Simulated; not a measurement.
**Geometry relaxation of HfIn₁₅Ga₁₆As₃₂ (part 1 of 3)**

System: HfIn₁₅Ga₁₆As₃₂ (defect cell, 64 atoms in the cell).
Method: DFT PBE, scalar-relativistic, plane waves, PAW, spin-polarised.

The structure derives from a Materials Project entry.

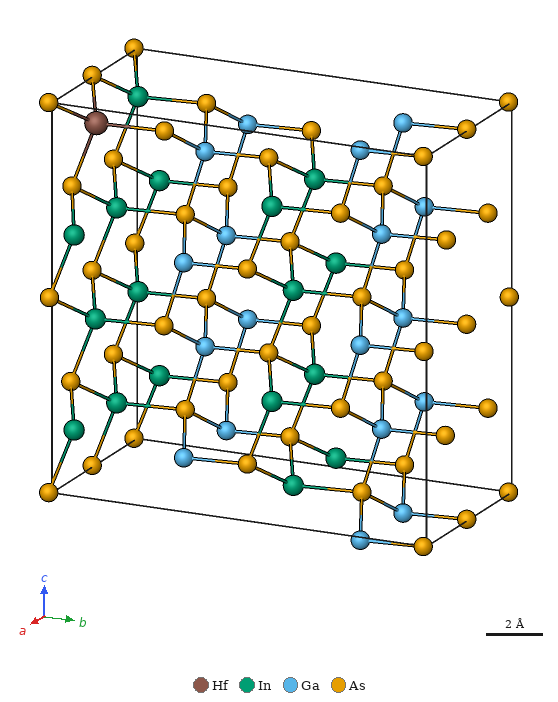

**Figure 1.** The starting structure (ball-and-stick view of the cell of the calculation, seen slightly off an axis). An atom can appear more than once, as a periodic image.

Input
```yaml
crystal:
  lattice:
    - [4.22883, 7.324548, 0.0]
    - [0.0, -2.441516, -13.801021]
    - [-12.68649, 7.324548, -1.0e-06]
  atoms:
    - { symbol: Hf, position: [0.7602179967, 0.0638411164, 0.9231825908], spin: 0.5 }
    - { symbol: In, position: [0.265679, 0.062715, 0.921893] }
    - { symbol: In, position: [0.515678, 0.062713, 0.671893] }
    - { symbol: In, position: [0.390678, 0.562713, 0.796893] }
    - { symbol: In, position: [0.015679, 0.062715, 0.671893] }
    - { symbol: In, position: [0.890679, 0.562715, 0.796893] }
    - { symbol: In, position: [0.265678, 0.062713, 0.421893] }
    - { symbol: In, position: [0.140678, 0.562713, 0.546893] }
    - { symbol: In, position: [0.765679, 0.062715, 0.421893] }
    - { symbol: In, position: [0.640679, 0.562715, 0.546893] }
    - { symbol: In, position: [0.015678, 0.062713, 0.171893] }
    - { symbol: In, position: [0.890678, 0.562713, 0.296893] }
    - { symbol: In, position: [0.515679, 0.062715, 0.171893] }
    - { symbol: In, position: [0.390679, 0.562715, 0.296893] }
    - { symbol: In, position: [0.640678, 0.562713, 0.046893] }
    - { symbol: In, position: [0.140679, 0.562715, 0.046893] }
    - { symbol: Ga, position: [0.953204, 0.812816, 0.984401] }
    - { symbol: Ga, position: [0.453204, 0.812815, 0.984401] }
    - { symbol: Ga, position: [0.703204, 0.812815, 0.734401] }
    - { symbol: Ga, position: [0.578204, 0.312816, 0.859401] }
    - { symbol: Ga, position: [0.203204, 0.812815, 0.734401] }
    - { symbol: Ga, position: [0.078204, 0.312816, 0.859401] }
    - { symbol: Ga, position: [0.453204, 0.812816, 0.484401] }
    - { symbol: Ga, position: [0.328204, 0.312816, 0.609401] }
    - { symbol: Ga, position: [0.953204, 0.812816, 0.484401] }
    - { symbol: Ga, position: [0.828204, 0.312816, 0.609401] }
    - { symbol: Ga, position: [0.203204, 0.812816, 0.234401] }
    - { symbol: Ga, position: [0.078204, 0.312816, 0.359401] }
    - { symbol: Ga, position: [0.703204, 0.812816, 0.234401] }
    - { symbol: Ga, position: [0.578204, 0.312816, 0.359401] }
    - { symbol: Ga, position: [0.828204, 0.312816, 0.109401] }
    - { symbol: Ga, position: [0.328204, 0.312816, 0.109401] }
    - { symbol: As, position: [0.9963561093, 0.9904792605, 0.9987636422], spin: 0.5 }
    - { symbol: As, position: [0.4957231313, 0.9925968559, 0.9990434409], spin: 0.5 }
    - { symbol: As, position: [0.7433097524, 0.9947979843, 0.7499878455], spin: 0.5 }
    - { symbol: As, position: [0.623218, 0.492873, 0.874406] }
    - { symbol: As, position: [0.248218, 0.992873, 0.749406] }
    - { symbol: As, position: [0.123218, 0.492873, 0.874406] }
    - { symbol: As, position: [0.498218, 0.992873, 0.499406] }
    - { symbol: As, position: [0.373218, 0.492873, 0.624406] }
    - { symbol: As, position: [0.998218, 0.992873, 0.499406] }
    - { symbol: As, position: [0.873218, 0.492873, 0.624406] }
    - { symbol: As, position: [0.248218, 0.992873, 0.249406] }
    - { symbol: As, position: [0.123218, 0.492873, 0.374406] }
    - { symbol: As, position: [0.748219, 0.992875, 0.249406] }
    - { symbol: As, position: [0.623219, 0.492875, 0.374406] }
    - { symbol: As, position: [0.873218, 0.492873, 0.124406] }
    - { symbol: As, position: [0.373218, 0.492873, 0.124406] }
    - { symbol: As, position: [0.8148674228, 0.2580440939, 0.9376744829], spin: 0.5 }
    - { symbol: As, position: [0.314149, 0.256596, 0.93805] }
    - { symbol: As, position: [0.564149, 0.256596, 0.68805] }
    - { symbol: As, position: [0.439149, 0.756596, 0.81305] }
    - { symbol: As, position: [0.064149, 0.256596, 0.68805] }
    - { symbol: As, position: [0.939149, 0.756596, 0.81305] }
    - { symbol: As, position: [0.314149, 0.256596, 0.43805] }
    - { symbol: As, position: [0.189149, 0.756596, 0.56305] }
    - { symbol: As, position: [0.814149, 0.256596, 0.43805] }
    - { symbol: As, position: [0.689149, 0.756596, 0.56305] }
    - { symbol: As, position: [0.064149, 0.256596, 0.18805] }
    - { symbol: As, position: [0.939149, 0.756596, 0.31305] }
    - { symbol: As, position: [0.564149, 0.256596, 0.18805] }
    - { symbol: As, position: [0.439149, 0.756596, 0.31305] }
    - { symbol: As, position: [0.689149, 0.756596, 0.06305] }
    - { symbol: As, position: [0.189149, 0.756596, 0.06305] }
magnetization:
  spin_polarized: true
basis:
  ecutwfc: 420
  fft_grid_basis: typed
kpoints:
  mp_grid: { grid: [2, 1, 1] }
hamiltonian:
  xc: pbe
  pseudopotentials: { kind: paw }
scf:
  occupations: { method: gaussian, width: 0.05 }
output:
  forces: true
  stress: false
  eigenvalues: false
  bader: false
  write_density: false
  volumetric_format: npy
  populations: true
relax:
  adjacent_minimum: "off"
  max_steps: 30
  f_tol: 0.05
```

Machine: 8 threads of Arm Neoverse V2, 24 GiB of memory available, shared host.

Command:
```bash
dft run input.yaml --threads 8 --pin off --max-ram 16384MiB --backend cpu --events-out ev --progress --plain --runs-dir out
```

Log
```
settings of this run that can trade accuracy for cost: output.eigenvalues: false. Do not mix this run's numbers with those of runs without the same settings; the input reference describes each key
Engine: dft, aarch64-unknown-linux-gnu
Pseudopotentials: kind: paw
Pseudopotential: Hf, paw, valence charge 26, recommended cutoff 420 eV (normal), Hf.paw
Pseudopotential: In, paw, valence charge 13, recommended cutoff 420 eV (normal), In.paw
Pseudopotential: Ga, paw, valence charge 13, recommended cutoff 420 eV (normal), Ga.paw
Pseudopotential: As, paw, valence charge 15, recommended cutoff 420 eV (normal), As.paw
Functional definition: PBE
  parameter kappa = 0.804
  parameter beta = 0.06672455060314922
  exchange = pbe_x(kappa = kappa, mu = beta*pi^2/3)
  correlation = pbe_c(beta = beta)
Crystal: 64 atoms, lattice volume = 1709.906 Å³
Basis set: ecut = 420 eV, 33435 PW (Γ), exchange–correlation on 120×192×200 points (8 copies of the dense FFT grid, shifted against one another)
Bands: 547, of which v1, the nominal top of the filled ones, is band 455 counted from 1 (454 counted from 0)
Symmetry: 1 space group operations
Space group: P1 (ITA 1), of the structure as read, at distance tolerance 1.2e-4 Å
Magnetic group: BNS 1.1 (UNI 1), of the structure as read, at distance tolerance 1.2e-4 Å
k-points: 2
Non-local potential: Hf, projectors of the file, l = 0: 3, l = 1: 2, l = 2: 2, l = 3: 3
Non-local potential: In, projectors of the file, l = 0: 2, l = 1: 2, l = 2: 2, l = 3: 2
Non-local potential: Ga, projectors of the file, l = 0: 2, l = 1: 2, l = 2: 3, l = 3: 1
Non-local potential: As, projectors of the file, l = 0: 2, l = 1: 2, l = 2: 3, l = 3: 1
PAW form: soft (Blöchl's): semilocal exchange-correlation on the pseudo side does not see the compensation charge
PAW one-centre angular grid: Hf, 590 points (default); XC on 64 Gauss nodes
PAW one-centre angular grid: In, 590 points (default); XC on 64 Gauss nodes
PAW one-centre angular grid: Ga, 590 points (default); XC on 64 Gauss nodes
PAW one-centre angular grid: As, 590 points (default); XC on 64 Gauss nodes
Initial density: superposition of atomic densities (chi_scale 0.1, normalization cell, long waves kept (reshape's long-wave potential 0.54 eV rms))
Starting moments: Σ|m| = 2.5 μB on 5 of 64 sites
Initial wavefunctions: pseudopotential atomic-orbital guess
Functional: x = pbe(κ = 0.804, μ = 0.2195149727645171), c = pbe(β = 0.06672455060314922)
SCF iter   1: F=—  HF=-315636.402926 eV  |F-HF|=—  |Δ(HF+E_count)|=         —  Δρ=2.04e-2 (↑2.03e-2 ↓2.04e-2)  dr2=1.30e2  dr2_m=8.64e-2  M=1.257 μB ∫|m|=1.366 μB  β_m=0.30  ethr=3.10e-3  ⟨swp⟩=6.0  Hψ=7614  notcnv=0
Mixer restart at iter 1: flushing history
preconditioner: auto → Kerker (q_TF=auto, 2.456 Å⁻¹)  [metal: Δε(μ)=0.040 eV  Ē_g=13.444 eV  σ=0.050 eV  W_gap=0.43  n_scr=430 (ndim 8)  ℏωp=21.6 eV  f_vac=0.014  D(μ)=14.61/eV (n_scr^D=56)]
spin=Collinear: Kerker preconditioning applied to the charge; magnetization (m = ρ↑ − ρ↓) channel mixes plain (no charge-response kernel on spin).
SCF iter   2: F=—  HF=-315634.641559 eV  |F-HF|=—  |Δ(HF+E_count)|=    1.76e0  Δρ=1.54e-2 (↑1.49e-2 ↓1.54e-2)  dr2=7.96e1  dr2_m=5.75e-2  M=1.027 μB ∫|m|=1.171 μB  β_m=0.63  ethr=3.10e-3  ⟨swp⟩=3.0  Hψ=4252  notcnv=0  defer=340
preconditioner: auto → Resta (q_TF=auto, 2.456 Å⁻¹)  ε∞=3.6  [insulator: Δε(μ)=0.065 eV  Ē_g=13.530 eV  σ=0.050 eV  W_gap=0.64  n_scr=430 (ndim 8)  ℏωp=21.6 eV  f_vac=0.017  D(μ)=14.96/eV (n_scr^D=56)  ε∞_Penn≈3.6]
spin=Collinear: Resta preconditioning applied to the charge; magnetization (m = ρ↑ − ρ↓) channel mixes plain (no charge-response kernel on spin).
SCF iter   3: F=—  HF=-315629.766686 eV  |F-HF|=—  |Δ(HF+E_count)|=    4.87e0  Δρ=6.32e-3 (↑6.32e-3 ↓5.22e-3)  dr2=8.45e0  dr2_m=6.14e-2  M=0.000 μB ∫|m|=0.419 μB  β_m=0.54  ethr=3.10e-3  ⟨swp⟩=3.5  Hψ=4024  notcnv=0  defer=342
SCF iter   4: F=—  HF=-315628.829693 eV  |F-HF|=—  |Δ(HF+E_count)|=   9.37e-1  Δρ=4.03e-3 (↑4.03e-3 ↓2.96e-3)  dr2=1.64e0  dr2_m=2.98e-2  M=0.000 μB ∫|m|=0.324 μB  β_m=0.77  ethr=9.30e-4  ⟨swp⟩=3.0  Hψ=4920  notcnv=0  defer=349
SCF iter   5: F=—  HF=-315629.897472 eV  |F-HF|=—  |Δ(HF+E_count)|=    1.07e0  Δρ=1.26e-3 (↑1.19e-3 ↓1.26e-3)  dr2=3.20e-1  dr2_m=1.58e-3  M=0.000 μB ∫|m|=0.074 μB  β_m=0.68  ethr=1.80e-4  ⟨swp⟩=4.2  Hψ=4143  notcnv=0  defer=348
SCF iter   6: F=—  HF=-315629.899830 eV  |F-HF|=—  |Δ(HF+E_count)|=   2.36e-3  Δρ=6.82e-4 (↑6.74e-4 ↓6.82e-4)  dr2=1.40e-1  dr2_m=6.10e-4  M=0.000 μB ∫|m|=0.049 μB  β_m=0.70  ethr=3.52e-5  ⟨swp⟩=2.2  Hψ=4113  notcnv=0  defer=347
SCF iter   7: F=—  HF=-315629.939014 eV  |F-HF|=—  |Δ(HF+E_count)|=         —  Δρ=2.93e-4 (↑2.74e-4 ↓2.93e-4)  dr2=1.67e-2  dr2_m=9.44e-5  M=0.000 μB ∫|m|=0.028 μB  β_m=0.70  ethr=1.54e-5  ⟨swp⟩=2.0  Hψ=3648  notcnv=0  defer=348
SCF iter   8: F=—  HF=-315629.945730 eV  |F-HF|=—  |Δ(HF+E_count)|=   6.72e-3  Δρ=1.39e-4 (↑1.28e-4 ↓1.39e-4)  dr2=1.71e-3  dr2_m=1.96e-5  M=0.000 μB ∫|m|=0.013 μB  β_m=0.85  ethr=1.83e-6  ⟨swp⟩=2.0  Hψ=4084  notcnv=0  defer=349
SCF iter   9: F=—  HF=-315629.948413 eV  |F-HF|=—  |Δ(HF+E_count)|=   2.68e-3  Δρ=7.23e-5 (↑7.23e-5 ↓7.03e-5)  dr2=8.07e-4  dr2_m=6.75e-7  M=0.000 μB ∫|m|=0.003 μB  β_m=0.73  ethr=1.88e-7  ⟨swp⟩=2.0  Hψ=3990  notcnv=0  defer=349
SCF iter  10: F=—  HF=-315629.948546 eV  |F-HF|=—  |Δ(HF+E_count)|=   1.33e-4  Δρ=2.49e-5 (↑2.17e-5 ↓2.49e-5)  dr2=1.02e-4  dr2_m=2.60e-7  M=0.000 μB ∫|m|=0.001 μB  β_m=0.79  ethr=8.87e-8  ⟨swp⟩=2.0  Hψ=3982  notcnv=0  defer=349
SCF iter  11: F=—  HF=-315629.948603 eV  |F-HF|=—  |Δ(HF+E_count)|=   5.65e-5  Δρ=8.91e-6 (↑8.91e-6 ↓8.04e-6)  dr2=1.36e-5  dr2_m=1.04e-7  M=0.000 μB ∫|m|=0.001 μB  β_m=0.71  ethr=1.12e-8  ⟨swp⟩=2.0  Hψ=4006  notcnv=0  defer=349
SCF iter  12: F=-315629.948607 eV  HF=-315629.948607 eV  |F-HF|=3.21e-7  |Δ(HF+E_count)|=   4.88e-6  Δρ=4.38e-6 (↑4.17e-6 ↓4.38e-6)  dr2=2.73e-6  dr2_m=2.91e-8  M=0.000 μB ∫|m|=0.001 μB  ethr=1.49e-9  ⟨swp⟩=1.0  Hψ=6186  notcnv=0
WARN: the starting moments were not kept: the SCF closed with an absolute magnetisation of 5.8e-4 μB, where they sum to 2.5 μB in size (5 sites). That is at most 0.1 of that sum. Measured as dr2_m measures the in/out step, that magnetisation stands 8.2e-9 eV from none, at or under the dr2_threshold of 6.3e-5 eV: it is no larger than a step whose dr2_m would equal this threshold. The system may hold no moment; this SCF shows only that its start led to no more than that. To try another start: raise the starting moments (crystal.atoms[].spin, magnetization.per_species, magnetization.initial_magnetization, or on a non-collinear deck that types none of these the spinor_matrix: blocks that start its atoms; where the total moment is fixed, keep their sum and leave initial_magnetization as it is; typed ones take the place of any that the run laid by itself, positive ones on a crystal's lanthanoids without a Hubbard term where scf.initial_density.shell_occupations: [] is typed) or, if the notice of its spin-set hold's release reads "site moments contracting" or "site moments show no strong build", lengthen the hold (scf.mixing.spin_hold: { on: { confirm: 4 } }). Each may lead to a state that holds a moment. A second SCF, from the converged charge density, with the starting moments and any scf.initial_density.shell_occupations laid on it anew, would have followed, and was not run: the deck does not ask for one (magnetization.retry_lost_moments is false, the default). To let it run, set magnetization.retry_lost_moments: true and run the deck again, where that key's refused combinations let it; where memory then withholds it, that run's warning says so.
SCF 1 converged in 12 iterations: F = -315629.948607 eV  dr2 = 2.73e-6
  greatest PAW one-centre occupation: 0.999 electrons in one spin orbital (limit 2), on the As atom at site 49 (counted from 0), in its partial waves of l = 2
relax step   1: F+E_penalty+E_count = -315629.94860715 eV  Δ(F+E_penalty+E_count) = +0.000e0 eV  max|allowed force component| = 7.668e-1 eV/Å  Δτ_max = 0.0000 Å  (12 SCF iters, dr2 threshold 6.25e-5 eV, accepted)
Initial density: handed on by an earlier stage of this run
Starting moments: Σ|m| = 2.5 μB on 5 of 64 sites; this step starts from the density that it was given
Initial wavefunctions: those handed on with the density
iter 1 solved again at ethr=1.28e-4 eV; its pass at ethr=3.10e-3 eV (dr2=1.16e0 eV) is discarded
SCF iter   1: F=—  HF=-315629.989054 eV  |F-HF|=—  |Δ(HF+E_count)|=         —  Δρ=4.45e-3 (↑3.81e-3 ↓4.45e-3)  dr2=1.20e0  dr2_m=1.48e-1  M=0.000 μB ∫|m|=0.098 μB  β_m=0.30  ethr=1.28e-4  ⟨swp⟩=1.0  Hψ=6607  notcnv=0  defer=349
preconditioner: auto → Resta (q_TF=auto, 2.456 Å⁻¹)  ε∞=3.5  [insulator: Δε(μ)=0.512 eV  Ē_g=13.806 eV  σ=0.050 eV  W_gap=1.00  n_scr=430 (ndim 8)  ℏωp=21.6 eV  f_vac=0.104  D(μ)=0.00/eV (n_scr^D=0)  ε∞_Penn≈3.5]
spin=Collinear: Resta preconditioning applied to the charge; magnetization (m = ρ↑ − ρ↓) channel mixes plain (no charge-response kernel on spin).
SCF iter   2: F=—  HF=-315629.967483 eV  |F-HF|=—  |Δ(HF+E_count)|=   2.16e-2  Δρ=2.94e-3 (↑2.65e-3 ↓2.94e-3)  dr2=2.80e-1  dr2_m=7.54e-2  M=0.000 μB ∫|m|=0.075 μB  β_m=0.47  ethr=1.28e-4  ⟨swp⟩=2.5  Hψ=3383  notcnv=0  defer=352
SCF iter   3: F=—  HF=-315629.987563 eV  |F-HF|=—  |Δ(HF+E_count)|=   2.01e-2  Δρ=9.71e-4 (↑9.71e-4 ↓9.27e-4)  dr2=1.96e-2  dr2_m=9.04e-3  M=0.000 μB ∫|m|=0.034 μB  β_m=0.55  ethr=3.08e-5  ⟨swp⟩=2.0  Hψ=4024  notcnv=0  defer=352
SCF iter   4: F=—  HF=-315629.994508 eV  |F-HF|=—  |Δ(HF+E_count)|=   6.95e-3  Δρ=2.93e-4 (↑2.93e-4 ↓2.51e-4)  dr2=4.06e-3  dr2_m=5.36e-4  M=0.000 μB ∫|m|=0.013 μB  β_m=0.61  ethr=2.16e-6  ⟨swp⟩=2.0  Hψ=4021  notcnv=0  defer=352
SCF iter   5: F=—  HF=-315629.995220 eV  |F-HF|=—  |Δ(HF+E_count)|=   7.12e-4  Δρ=6.02e-5 (↑6.02e-5 ↓5.76e-5)  dr2=3.55e-4  dr2_m=7.00e-6  M=0.000 μB ∫|m|=0.004 μB  β_m=0.63  ethr=4.46e-7  ⟨swp⟩=2.0  Hψ=4004  notcnv=0  defer=352
SCF iter   6: F=—  HF=-315629.995277 eV  |F-HF|=—  |Δ(HF+E_count)|=   5.64e-5  Δρ=3.01e-5 (↑3.01e-5 ↓2.68e-5)  dr2=8.08e-5  dr2_m=2.96e-6  M=0.000 μB ∫|m|=0.001 μB  β_m=0.75  ethr=3.91e-8  ⟨swp⟩=2.5  Hψ=4008  notcnv=0  defer=352
SCF iter   7: F=-315629.995316 eV  HF=-315629.995321 eV  |F-HF|=5.17e-6  |Δ(HF+E_count)|=   4.41e-5  Δρ=1.09e-5 (↑1.09e-5 ↓1.05e-5)  dr2=2.01e-5  dr2_m=1.52e-7  M=0.000 μB ∫|m|=0.000 μB  ethr=4.04e-9  ⟨swp⟩=4.0  Hψ=5860  notcnv=0
the starting moments were not kept: the SCF closed with an absolute magnetisation of 3.0e-4 μB, where they sum to 2.5 μB in size (5 sites). That is at most 0.1 of that sum. Measured as dr2_m measures the in/out step, that magnetisation stands 1.4e-9 eV from none, at or under the dr2_threshold of 3.7e-5 eV: it is no larger than a step whose dr2_m would equal this threshold.
SCF 2 converged in 7 iterations: F = -315629.995316 eV  dr2 = 2.01e-5
  greatest PAW one-centre occupation: 0.999 electrons in one spin orbital (limit 2), on the As atom at site 32 (counted from 0), in its partial waves of l = 2
relax step   2: F+E_penalty+E_count = -315629.99531575 eV  Δ(F+E_penalty+E_count) = -4.671e-2 eV  max|allowed force component| = 1.049e0 eV/Å  Δτ_max = 0.1664 Å  (7 SCF iters, dr2 threshold 3.67e-5 eV, accepted)
SCF iter   1: F=—  HF=-315630.120479 eV  |F-HF|=—  |Δ(HF+E_count)|=         —  Δρ=1.94e-3 (↑1.65e-3 ↓1.94e-3)  dr2=1.19e-1  dr2_m=2.95e-2  M=0.000 μB ∫|m|=0.040 μB  β_m=0.65  ethr=2.65e-4  ⟨swp⟩=5.5  Hψ=4046  notcnv=0  defer=352
preconditioner: auto → Resta (q_TF=auto, 2.456 Å⁻¹)  ε∞=3.5  [insulator: Δε(μ)=0.521 eV  Ē_g=13.803 eV  σ=0.050 eV  W_gap=1.00  n_scr=430 (ndim 8)  ℏωp=21.6 eV  f_vac=0.104  D(μ)=0.00/eV (n_scr^D=0)  ε∞_Penn≈3.5]
spin=Collinear: Resta preconditioning applied to the charge; magnetization (m = ρ↑ − ρ↓) channel mixes plain (no charge-response kernel on spin).
SCF iter   2: F=—  HF=-315630.143276 eV  |F-HF|=—  |Δ(HF+E_count)|=   2.28e-2  Δρ=6.77e-4 (↑6.77e-4 ↓6.31e-4)  dr2=1.42e-2  dr2_m=4.21e-3  M=0.000 μB ∫|m|=0.019 μB  β_m=0.59  ethr=1.31e-5  ⟨swp⟩=2.0  Hψ=4354  notcnv=0  defer=354
SCF iter   3: F=—  HF=-315630.149207 eV  |F-HF|=—  |Δ(HF+E_count)|=   5.93e-3  Δρ=2.20e-4 (↑2.20e-4 ↓1.82e-4)  dr2=3.15e-3  dr2_m=3.00e-4  M=0.000 μB ∫|m|=0.008 μB  β_m=0.68  ethr=1.56e-6  ⟨swp⟩=2.0  Hψ=4020  notcnv=0  defer=354
SCF iter   4: F=—  HF=-315630.149306 eV  |F-HF|=—  |Δ(HF+E_count)|=   9.88e-5  Δρ=5.59e-5 (↑5.59e-5 ↓5.42e-5)  dr2=7.56e-4  dr2_m=2.72e-6  M=0.000 μB ∫|m|=0.002 μB  β_m=0.65  ethr=3.47e-7  ⟨swp⟩=2.0  Hψ=4006  notcnv=0  defer=354
SCF iter   5: F=—  HF=-315630.149246 eV  |F-HF|=—  |Δ(HF+E_count)|=   5.96e-5  Δρ=2.26e-5 (↑2.26e-5 ↓2.21e-5)  dr2=6.29e-5  dr2_m=1.10e-6  M=0.000 μB ∫|m|=0.001 μB  β_m=0.79  ethr=8.32e-8  ⟨swp⟩=2.0  Hψ=4006  notcnv=0  defer=354
SCF iter   6: F=—  HF=-315630.149368 eV  |F-HF|=—  |Δ(HF+E_count)|=   1.22e-4  Δρ=2.06e-5 (↑2.00e-5 ↓2.06e-5)  dr2=1.27e-4  dr2_m=5.59e-8  M=0.000 μB ∫|m|=0.000 μB  β_m=0.83  ethr=6.92e-9  ⟨swp⟩=2.0  Hψ=4006  notcnv=0  defer=354
SCF iter   7: F=-315630.149349 eV  HF=-315630.149354 eV  |F-HF|=4.31e-6  |Δ(HF+E_count)|=   1.46e-5  Δρ=6.27e-6 (↑6.09e-6 ↓6.27e-6)  dr2=5.82e-6  dr2_m=4.10e-8  M=0.000 μB ∫|m|=0.000 μB  ethr=6.92e-9  ⟨swp⟩=2.0  Hψ=6214  notcnv=0
the starting moments were not kept: the SCF closed with an absolute magnetisation of 1.5e-4 μB, where they sum to 2.5 μB in size (5 sites). That is at most 0.1 of that sum. Measured as dr2_m measures the in/out step, that magnetisation stands 7.3e-10 eV from none, at or under the dr2_threshold of 6.9e-5 eV: it is no larger than a step whose dr2_m would equal this threshold.
SCF 3 converged in 7 iterations: F = -315630.149349 eV  dr2 = 5.82e-6
relax step   3: F+E_penalty+E_count = -315630.14934945 eV  Δ(F+E_penalty+E_count) = -1.540e-1 eV  max|allowed force component| = 1.307e-1 eV/Å  Δτ_max = 0.0691 Å  (7 SCF iters, dr2 threshold 6.87e-5 eV, accepted)
```

Time and hardware: the run behind this (64 atoms in its input) needed 4.9 min on 8 threads of Arm Neoverse V2. The machine was shared with other jobs. The program was a development build.
